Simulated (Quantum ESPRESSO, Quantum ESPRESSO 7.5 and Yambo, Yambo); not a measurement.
# A GW chain in Yambo: MoSeS (2H monolayer (Janus))

How does a plane-wave GW calculation on MoSeS (2H monolayer (Janus)) run from the first input to the gap?

Method: PBE and many-body steps on it, plane waves, in Quantum ESPRESSO 7.5 and Yambo 5.3.0.

**What was measured.**

- Gap 1.755 eV: optical gap, A-exciton transition energy from PL; photoluminescence; 77 K; monolayer (exfoliated MoSe2 monolayer thermally sulfurized at 800 C) on SiO2/Si (“Lifetime of Excitons in Janus Monolayer MoSSe Prepared from Exfoliated MoSe2”, 2021, arxiv:2112.11211).

### 1. The structure

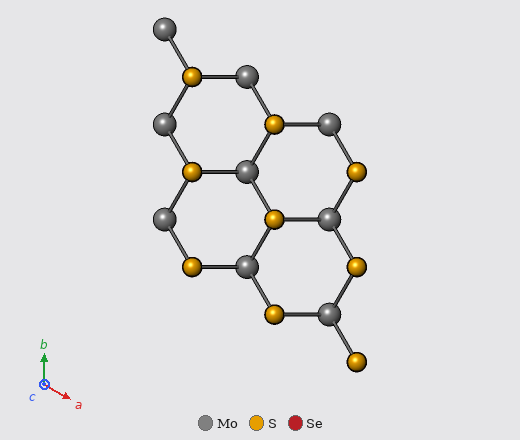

The starting structure, seen from above (molybdenum grey, sulfur orange, selenium red). 3×3×1 cells are drawn.

The cell holds 3 atoms: 1 Mo, 1 S and 1 Se. Its edges and angles: a = 3.252 Å, b = 3.252 Å, c = 16.000 Å, α = 90.0°, β = 90.0°, γ = 120.0°. Vacuum lies along c.

Structure file:

```cif
data_structure
_symmetry_space_group_name_H-M 'P 1'
_symmetry_Int_Tables_number 1
_cell_length_a 3.2521
_cell_length_b 3.2521
_cell_length_c 16.0000
_cell_angle_alpha 90.000
_cell_angle_beta 90.000
_cell_angle_gamma 120.000
_cell_volume 146.55
loop_
_atom_site_label
_atom_site_type_symbol
_atom_site_fract_x
_atom_site_fract_y
_atom_site_fract_z
_atom_site_occupancy
Mo1 Mo 0.33333 0.66667 0.50369 1
S2 S 0.66667 0.33333 0.59919 1
Se3 Se 0.66667 0.33333 0.39712 1
```

The structure was relaxed with PBE. The runs that relaxed it are not among those shown.

### 2. Ground state

This step: Quantum ESPRESSO 7.5; DFT, PBE, plane waves, norm-conserving pseudopotentials.

The ground-state density comes first.

Input file pw.in:

```
&control
  calculation = 'scf'
  prefix = 'x'
  outdir = 'o'
  pseudo_dir = 'pseudo'
/
&system
  ibrav = 0
  nat = 3
  ntyp = 3
  ecutwfc = 104.0
  nbnd = 27
  force_symmorphic = .true.
/
&electrons
  conv_thr = 1e-10
  electron_maxstep = 80
  mixing_beta = 0.5
/
ATOMIC_SPECIES
  Mo 95.95 Mo.upf
  S 32.06 S.upf
  Se 78.971 Se.upf
CELL_PARAMETERS angstrom
  3.2520934869 0.0000000003 0.0000000000
  -1.6260467437 2.8163955750 0.0000000000
  0.0000000000 0.0000000000 16.0000000000
ATOMIC_POSITIONS crystal
  Mo 0.3333333333 0.6666666667 0.5036921173
  S 0.6666666667 0.3333333333 0.5991880262
  Se 0.6666666667 0.3333333333 0.3971198565
K_POINTS automatic
  12 12 1 0 0 0
```

On the command line:

```bash
$ OMP_NUM_THREADS=1 mpirun -n 8 pw.x -nk 8 -in pw.in > pw.out
```

The program printed:

```text
Program PWSCF v.7.5 starts

     This program is part of the open-source Quantum ESPRESSO suite
     for quantum simulation of materials; please cite
         "P. Giannozzi et al., J. Phys.:Condens. Matter 21 395502 (2009);
         "P. Giannozzi et al., J. Phys.:Condens. Matter 29 465901 (2017);
         "P. Giannozzi et al., J. Chem. Phys. 152 154105 (2020);
     in publications or presentations arising from this work. More details at
     Message from routine setup:
     using ibrav=0 with symmetry is DISCOURAGED, use correct ibrav instead

     G-vector sticks info

     bravais-lattice index     =            0
     lattice parameter (alat)  =       6.1456  a.u.
     unit-cell volume          =     988.9475 (a.u.)^3
     number of atoms/cell      =            3
     number of atomic types    =            3
     number of electrons       =        44.00
     number of Kohn-Sham states=           27
     kinetic-energy cutoff     =     104.0000  Ry
     charge density cutoff     =     416.0000  Ry
     scf convergence threshold =      1.0E-10
     mixing beta               =       0.5000
     number of iterations used =            8  plain     mixing
     Exchange-correlation= PBE
                           (   1   4   3   4   0   0   0)

     celldm(1)=   6.145566  celldm(2)=   0.000000  celldm(3)=   0.000000
     celldm(4)=   0.000000  celldm(5)=   0.000000  celldm(6)=   0.000000

     crystal axes: (cart. coord. in units of alat)
               a(1) = (   1.000000   0.000000   0.000000 )
               a(2) = (  -0.500000   0.866025   0.000000 )
               a(3) = (   0.000000   0.000000   4.919908 )

     reciprocal axes: (cart. coord. in units 2 pi/alat)
               b(1) = (  1.000000  0.577350 -0.000000 )
               b(2) = ( -0.000000  1.154701  0.000000 )
               b(3) = (  0.000000 -0.000000  0.203256 )
     Pseudo is Norm-conserving + core correction, Zval = 14.0
     Generated using ONCVPSP code by D. R. Hamann
     Using radial grid of 1640 points,  6 beta functions with:
     Pseudo is Norm-conserving + core correction, Zval =  6.0
     Generated using ONCVPSP code by D. R. Hamann
     Using radial grid of 1146 points,  6 beta functions with:
     Pseudo is Norm-conserving + core correction, Zval = 24.0
     Generated using ONCVPSP code by D. R. Hamann
     Using radial grid of 1214 points,  6 beta functions with:
     Mo               14.00    95.95000     Mo( 1.00)
     S                 6.00    32.06000     S ( 1.00)
     Se               24.00    78.97100     Se( 1.00)

      6 Sym. Ops. (no inversion) found

   Cartesian axes

     site n.     atom                  positions (alat units)
         1        Mo     tau(   1) = (  -0.0000000   0.5773503   2.4781188  )
         2        S      tau(   2) = (   0.5000000   0.2886751   2.9479498  )
         3        Se     tau(   3) = (   0.5000000   0.2886751   1.9537931  )

     number of k points=    19
                       cart. coord. in units 2pi/alat
        k(    1) = (   0.0000000   0.0000000   0.0000000), wk =   0.0138889
        k(    2) = (  -0.0000000   0.0962250   0.0000000), wk =   0.0833333
        k(    3) = (  -0.0000000   0.1924501   0.0000000), wk =   0.0833333
        k(    4) = (  -0.0000000   0.2886751   0.0000000), wk =   0.0833333
        k(    5) = (  -0.0000000   0.3849002   0.0000000), wk =   0.0833333
        k(    6) = (  -0.0000000   0.4811252   0.0000000), wk =   0.0833333
        k(    7) = (   0.0000000  -0.5773503   0.0000000), wk =   0.0416667
        k(    8) = (   0.0833333   0.1443376   0.0000000), wk =   0.0833333
        k(    9) = (   0.0833333   0.2405626   0.0000000), wk =   0.1666667
        k(   10) = (   0.0833333   0.3367877   0.0000000), wk =   0.1666667
     [... 7 further rows ...]
        k(   18) = (   0.2500000   0.5292377   0.0000000), wk =   0.1666667
        k(   19) = (   0.3333333   0.5773503   0.0000000), wk =   0.0277778

     Dense  grid:   141473 G-vectors     FFT dimensions: (  40,  40, 200)

     Initial potential from superposition of free atoms

     starting charge      43.9985, renormalised to      44.0000
     Starting wfcs are   27 randomized atomic wfcs

     per-process dynamical memory:   106.3 Mb

     Self-consistent Calculation

     iteration #  1     ecut=   104.00 Ry     beta= 0.50

     Threshold (ethr) on eigenvalues was too large:
     Diagonalizing with lowered threshold

     total energy              =    -839.16310609 Ry
     estimated scf accuracy    <       0.39899287 Ry

     iteration #  2     ecut=   104.00 Ry     beta= 0.50

     total energy              =    -839.07982088 Ry
     estimated scf accuracy    <       1.64911095 Ry

     iteration #  3     ecut=   104.00 Ry     beta= 0.50

     total energy              =    -839.32309507 Ry
     estimated scf accuracy    <       0.04635571 Ry

     iteration #  4     ecut=   104.00 Ry     beta= 0.50

     total energy              =    -839.32623985 Ry
     estimated scf accuracy    <       0.00281592 Ry

     iteration #  5     ecut=   104.00 Ry     beta= 0.50

     total energy              =    -839.32665898 Ry
     estimated scf accuracy    <       0.00276105 Ry

     iteration #  6     ecut=   104.00 Ry     beta= 0.50

     total energy              =    -839.32676776 Ry
     estimated scf accuracy    <       0.00053852 Ry

     iteration #  7     ecut=   104.00 Ry     beta= 0.50

     total energy              =    -839.32684092 Ry
     estimated scf accuracy    <       0.00000551 Ry

     iteration #  8     ecut=   104.00 Ry     beta= 0.50

     total energy              =    -839.32684256 Ry
     estimated scf accuracy    <       0.00000045 Ry

     iteration #  9     ecut=   104.00 Ry     beta= 0.50

     total energy              =    -839.32684266 Ry
     estimated scf accuracy    <       0.00000014 Ry

     iteration # 10     ecut=   104.00 Ry     beta= 0.50

     total energy              =    -839.32684269 Ry
     estimated scf accuracy    <       0.00000001 Ry

     iteration # 11     ecut=   104.00 Ry     beta= 0.50

     total energy              =    -839.32684269 Ry
     estimated scf accuracy    <          9.2E-10 Ry

     iteration # 12     ecut=   104.00 Ry     beta= 0.50

     End of self-consistent calculation

          k = 0.0000 0.0000 0.0000 ( 17583 PWs)   bands (ev):

  -206.5833-146.0844-146.0844-146.0279 -59.6954 -46.2792 -46.2792 -46.2296
   -46.2296 -46.2123 -33.8360 -33.6495 -33.6495 -13.0256 -11.7428  -4.2915
    -1.3015  -1.3015  -0.7310  -0.0412  -0.0412   1.1497   3.9510   3.9510
     4.2748   4.2748   5.7383

          k =-0.0000 0.0962 0.0000 ( 17629 PWs)   bands (ev):

  -206.5833-146.0844-146.0844-146.0279 -59.6935 -46.2792 -46.2789 -46.2298
   -46.2297 -46.2121 -33.8319 -33.6698 -33.6541 -12.9289 -11.6953  -4.1768
    -1.5634  -1.2257  -0.9553  -0.1733   0.0547   1.1126   3.7703   3.8995
     4.0382   4.2134   5.9125

          k =-0.0000 0.1925 0.0000 ( 17639 PWs)   bands (ev):

  -206.5833-146.0844-146.0844-146.0279 -59.6884 -46.2792 -46.2780 -46.2300
   -46.2298 -46.2116 -33.8206 -33.7250 -33.6668 -12.6526 -11.5604  -3.8782
    -2.1144  -1.4880  -1.0917  -0.3985   0.0265   0.9085   3.2739   3.7060
     3.7940   4.5061   6.3188

          k =-0.0000 0.2887 0.0000 ( 17659 PWs)   bands (ev):

     [... further k-points ...]

     highest occupied, lowest unoccupied level (ev):     1.1497    2.7094

!    total energy              =    -839.32684269 Ry
     estimated scf accuracy    <          2.8E-11 Ry

     The total energy is the sum of the following terms:
     one-electron contribution =   -2617.50512425 Ry
     hartree contribution      =    1277.51000132 Ry
     xc contribution           =     -84.68181249 Ry
     ewald contribution        =     585.35009273 Ry

     convergence has been achieved in  12 iterations

     XML data file, charge density, pseudopotentials, collected wavefunctions

=------------------------------------------------------------------------------=
   JOB DONE.
=------------------------------------------------------------------------------=
```

Wall time 25 s (8 MPI ranks of Intel Xeon 6975P-C (Granite Rapids), shared host); peak memory 1.4 GiB.

This step gave:

```
total energy               : -11419.6235 eV
gap                        : 1.560 eV
k of the valence top       : 0, 0, 0
k of the conduction bottom : 0.3333, 0.3333, 0
least direct gap           : 1.566 eV
```

The gap is indirect, with the least direct gap 0.006 eV higher.

### 3. Empty states on the mesh, 6×6×1 mesh, 90 bands

The sums over transitions need many empty states on a uniform mesh; this step solves for them.

pw.in: that of step 2 with these lines changed.

```diff
@@ -1,3 +1,3 @@
 &control
-  calculation = 'scf'
+  calculation = 'nscf'
   prefix = 'x'
@@ -11,3 +11,3 @@
   ecutwfc = 104.0
-  nbnd = 27
+  nbnd = 90
   force_symmorphic = .true.
@@ -15,5 +15,6 @@
 &electrons
-  conv_thr = 1e-10
+  conv_thr = 1e-9
   electron_maxstep = 80
-  mixing_beta = 0.5
+  diago_full_acc = .true.
+  diago_thr_init = 5e-6
 /
@@ -32,2 +33,2 @@
 K_POINTS automatic
-  12 12 1 0 0 0
+  6 6 1 0 0 0
```

On the command line:

```bash
$ OMP_NUM_THREADS=1 mpirun -n 8 pw.x -nk 4 -in pw.in > pw.out
```

The program printed:

```text
[banner, memory and clock lines left out]
Program PWSCF v.7.5 starts

     Atomic positions and unit cell read from directory:
     o/x.save/

     Message from routine setup:
     using ibrav=0 with symmetry is DISCOURAGED, use correct ibrav instead

     bravais-lattice index     =            0
     lattice parameter (alat)  =       6.1456  a.u.
     unit-cell volume          =     988.9475 (a.u.)^3
     number of atoms/cell      =            3
     number of atomic types    =            3
     number of electrons       =        44.00
     number of Kohn-Sham states=           90
     kinetic-energy cutoff     =     104.0000  Ry
     charge density cutoff     =     416.0000  Ry
     Exchange-correlation= PBE
                           (   1   4   3   4   0   0   0)

     celldm(1)=   6.145566  celldm(2)=   0.000000  celldm(3)=   0.000000
     celldm(4)=   0.000000  celldm(5)=   0.000000  celldm(6)=   0.000000

     crystal axes: (cart. coord. in units of alat)
               a(1) = (   1.000000   0.000000   0.000000 )
               a(2) = (  -0.500000   0.866025   0.000000 )
               a(3) = (   0.000000   0.000000   4.919908 )

     reciprocal axes: (cart. coord. in units 2 pi/alat)
               b(1) = (  1.000000  0.577350 -0.000000 )
               b(2) = ( -0.000000  1.154701  0.000000 )
               b(3) = (  0.000000 -0.000000  0.203256 )
     Pseudo is Norm-conserving + core correction, Zval = 14.0
     Generated using ONCVPSP code by D. R. Hamann
     Using radial grid of 1640 points,  6 beta functions with:
     Pseudo is Norm-conserving + core correction, Zval =  6.0
     Generated using ONCVPSP code by D. R. Hamann
     Using radial grid of 1146 points,  6 beta functions with:
     Pseudo is Norm-conserving + core correction, Zval = 24.0
     Generated using ONCVPSP code by D. R. Hamann
     Using radial grid of 1214 points,  6 beta functions with:
     Mo               14.00    95.95000     Mo( 1.00)
     S                 6.00    32.06000     S ( 1.00)
     Se               24.00    78.97100     Se( 1.00)

      6 Sym. Ops. (no inversion) found

   Cartesian axes

     site n.     atom                  positions (alat units)
         1        Mo     tau(   1) = (  -0.0000000   0.5773503   2.4781188  )
         2        S      tau(   2) = (   0.5000000   0.2886751   2.9479498  )
         3        Se     tau(   3) = (   0.5000000   0.2886751   1.9537931  )

     number of k points=     7
                       cart. coord. in units 2pi/alat
        k(    1) = (   0.0000000   0.0000000   0.0000000), wk =   0.0555556
        k(    2) = (  -0.0000000   0.1924501   0.0000000), wk =   0.3333333
        k(    3) = (  -0.0000000   0.3849002   0.0000000), wk =   0.3333333
        k(    4) = (   0.0000000  -0.5773503   0.0000000), wk =   0.1666667
        k(    5) = (   0.1666667   0.2886751   0.0000000), wk =   0.3333333
        k(    6) = (   0.1666667   0.4811252   0.0000000), wk =   0.6666667
        k(    7) = (   0.3333333   0.5773503   0.0000000), wk =   0.1111111

     Dense  grid:   141473 G-vectors     FFT dimensions: (  40,  40, 200)

     The potential is recalculated from file :
     o/x.save/charge-density

     Starting wfcs are   27 randomized atomic wfcs +   63 random wfcs

     Band Structure Calculation

     End of band structure calculation

          k = 0.0000 0.0000 0.0000 ( 17583 PWs)   bands (ev):

  -206.5832-146.0844-146.0844-146.0278 -59.6953 -46.2792 -46.2792 -46.2296
   -46.2296 -46.2122 -33.8360 -33.6494 -33.6494 -13.0256 -11.7428  -4.2915
    -1.3014  -1.3014  -0.7309  -0.0411  -0.0411   1.1497   3.9510   3.9510
     4.2748   4.2748   5.7383   6.5017   6.9868   7.8419   9.5346   9.9790
[...]
32.3722  32.6650

          k =-0.0000 0.1925 0.0000 ( 17639 PWs)   bands (ev):

  -206.5832-146.0844-146.0844-146.0278 -59.6883 -46.2792 -46.2779 -46.2300
[...]
33.3032  33.3640

          k =-0.0000 0.3849 0.0000 ( 17715 PWs)   bands (ev):

  -206.5832-146.0844-146.0844-146.0278 -59.6745 -46.2791 -46.2754 -46.2308
[...]
29.1361  29.3498  29.5534  30.2050  30.3670  30.7493  31.1311  31.7632
    31.9213  32.2677  33.1022  33.1455  33.7849  33.8730  33.8992  34.1932
    34.3499  34.9536

          k = 0.0000-0.5774 0.0000 ( 17688 PWs)   bands (ev):

     [... further k-points ...]

     highest occupied, lowest unoccupied level (ev):     1.1497    2.7094

     XML data file, pseudopotentials, collected wavefunctions
```

Wall time 12 s (8 MPI ranks); peak memory 1.1 GiB; 93 s of CPU time.

This step gave:

```
gap                                                           : 1.560 eV
k of the valence top                                          : 0, 0, 0
k of the conduction bottom                                    : 0.3333, 0.3333, 0
least direct gap                                              : 1.566 eV
k points computed                                             : 7
lowest point of the top converged band, above the valence top : 31.52 eV
```

On this mesh the gap is 1.560 eV.

(Part 1 of 2 ends here.)

[Paths, hosts, dates, memory and timing lines, banners, echoed tables and standing remarks are left out of the program output.]

[Logs are printed without paths, hosts, clocks, repeated set-up lines and the standing remarks that a program may print on its own settings, such as how far it seeks lower states.]

[Runs of the session that timed out or met a known fault of the program may be left out.]

[Hosts, paths, dates, database ids (printed as entryN), source tags and the programs' standing remarks are cut or masked in the printed files.]
